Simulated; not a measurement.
# Exchange couplings of RbVF₃

RbVF₃, cubic, space group Pm3̄m (No. 221); a = 4.182 Å. The couplings belong to the antiferromagnetic state, computed with PBEsol+U (a plane-wave cutoff of 420 eV and 4 × 8 × 8 k-points for the magnetic cell of 10 atoms), with U = 3.2 eV on V d; the moments are 2.25 μB on V, counted near the atoms alone. They come from small turns of the moments, whose directions were held while everything else could respond. J is defined by E = −Σ J(ij) e(i)·e(j), with unit vectors along the moments and each pair counted twice, so positive values favour parallel moments.

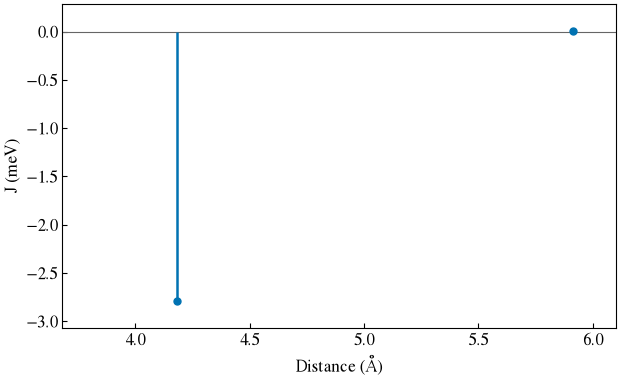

The strongest coupling, −2.79 meV, joins V–V pairs 4.18 Å apart (6 neighbours) and favours antiparallel moments. No pair farther apart than 4.18 Å has more than a tenth of the largest coupling (pairs were taken out to 11.8 Å). As a check, the couplings were set against total energies of other collinear orders: the costliest of the three lies 33.1 meV a magnetic atom above this state in self-consistent runs, and 33.5 meV by the couplings. Whether the real crystal orders in this way isn't compared here.

What the underlying runs cost (PBEsol+U, spin-polarised, RbVF3, cutoff 420 eV), all on 4 threads of Intel Xeon Platinum 8488C (Sapphire Rapids), shared host:

| run | atoms | k-mesh | wall time |
| --- | --- | --- | --- |
| SCF | 5 | 8×8×8 | 5.5 s |
| SCF | 10 | 8×8×4 | 5.2 s |
| SCF | 10 | 8×4×8 | 4.6 s |
| SCF, exchange couplings and bands, from a saved state | 10 | 4×8×8 | 1.9 min |

Each time is that of one step. Some steps read the files of earlier runs, which need not all be listed here.
